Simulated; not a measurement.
# How Be₂C expands on heating

Be₂C (space group Fm3̄m, No. 225), with a = 4.328 Å. Computed with PBE phonons from the program in the quasi-harmonic approximation.

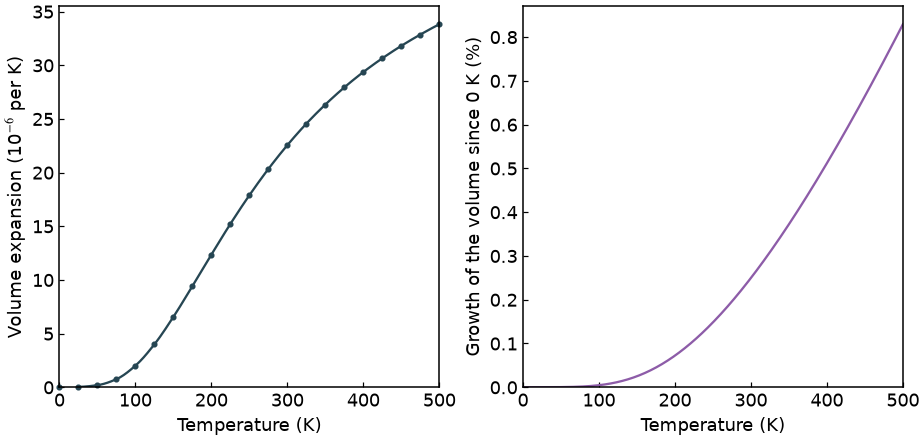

At 300 K the volume grows by 22.6 × 10⁻⁶ per kelvin, which is 7.5 × 10⁻⁶ for a length. From 0 to 500 K the volume grows by 0.83 % in all. These are quasi-harmonic values: phonons at several volumes, no other anharmonic effects.

Measured cost: 61 s on 4 threads of Arm Neoverse V1, shared host (DFPT phonons, PBE, Be2C, 3 atoms, k-mesh 12×12×12, cutoff 420 eV, q-mesh 4×4×4).
